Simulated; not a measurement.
# How the atoms sit in ZnCr₂Se₄

ZnCr₂Se₄ in the cubic space group Fd3̄m, with a = 10.293 Å. The picture shows the structure after relaxing cell and atoms with LDA.

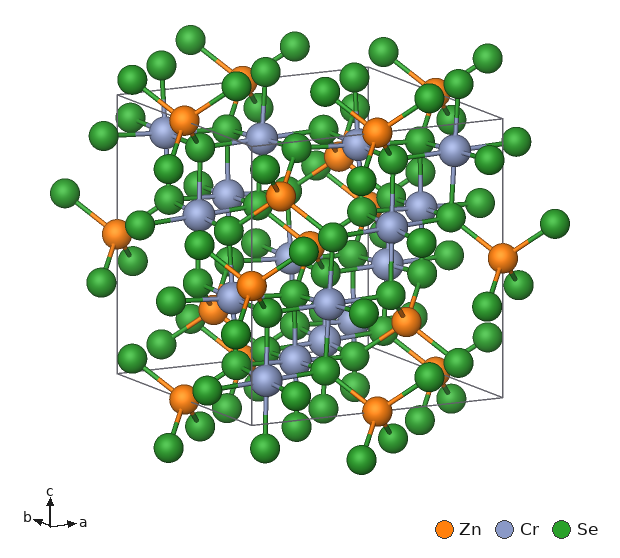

The frame is the conventional cell. Atoms beyond the cell are drawn where they complete the neighbours of those inside.

Around each Zn lie four Se, at the corners of a regular tetrahedron, 2.41 Å away. Around each Cr lie six Se, at the corners of an octahedron, 2.47 Å away. No two ZnSe₄ tetrahedra have an atom in common. The CrSe₆ octahedra share edges with one another. Each Se is bound to three Cr and one Zn. The bonds link all atoms into one three-dimensional net.

The conventional cell holds 8 formula units in 1090.5 Å³, which makes a density of 5.91 g/cm³.

Measured cost: 48 s on 8 threads of Arm Neoverse V1, shared host (cell relaxation, LDA, spin-polarised, ZnCr2Se4, 14 atoms, k-mesh 4×4×4, cutoff 420 eV).
